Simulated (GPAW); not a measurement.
The Ag L₃ edge of atom 1 in AgCl (Pm-3m), with 8 Cl at 2.97 Å (cubic, site symmetry m-3m), was computed in 2 ways: excited-electron core hole (neutral cell) and no core hole. Program and functional: GPAW, LDA, Gaussian full width 2.4 eV up to 4 eV, rising linearly to 3.5 eV at 25 eV; cells of 2 and 16 atoms (the run without a hole in the smaller).

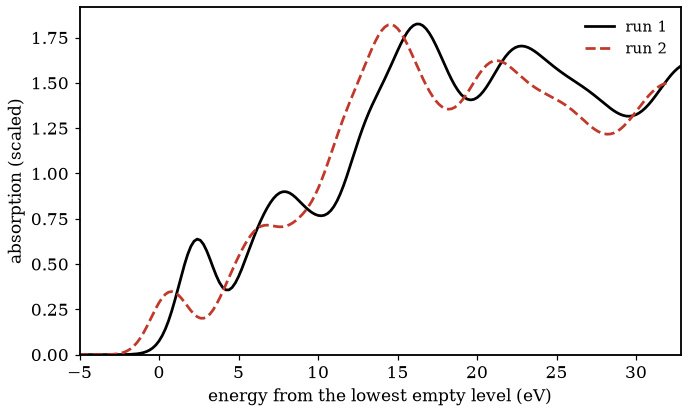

Each run is counted from its own lowest empty level or Fermi level and scaled to a mean of 1 over its first 20 eV.

Q: Which run is which?

Run 1: no core hole (area from −2 to 6 eV 2.7, main maxima 2.4 eV (0.64), 7.8 eV (0.90), 16.2 eV (1.82) and 22.8 eV (1.70)). Run 2: excited-electron core hole (neutral cell) (area from −2 to 6 eV 2.4, main maxima 0.8 eV (0.35), 14.6 eV (1.82) and 21.2 eV (1.62)). With each curve scaled to its own mean, the area from −2 to 6 eV with the hole is 2.4 against 2.7, and the centre of weight from −1 to 20 eV moves by +0.0 eV (first and strongest maxima below 20 eV: 2.4 eV (0.64), 7.8 eV (0.90) and 16.2 eV (1.82) without the hole, 0.8 eV (0.35) and 14.6 eV (1.82) with it): the near-edge weight falls against the higher-lying part.

Measured cost of the runs behind these results (GPAW, LDA, AgCl, cutoff 430 eV), all on 4 MPI ranks of Arm Neoverse V1, shared host:

| run | atoms | k-mesh | spectrum's k-mesh | empty bands | core hole | wall time |
| --- | --- | --- | --- | --- | --- | --- |
| SCF | 2 | 7×7×7 | – | – | – | 7.4 s |
| core-level spectrum | 2 | 10×10×10 | 8×8×8 | 27 | – | 25 s |
| core-level spectrum | 16 | 4×4×4 | 4×4×4 | 195 | XCH | 5.8 min |

[Hosts, paths, dates, database ids (printed as entryN), source tags and the programs' standing remarks are cut or masked in the printed files.]

[Lists of maxima count a maximum above −3 eV only where it reaches 4 % of the highest in the window and stands out from its surroundings by 2 % of it (1.5 % where it reaches 55 %); shoulders and weaker maxima are passed over, and of the rest the first, up to two pre-edge ones and the few strongest are named.]
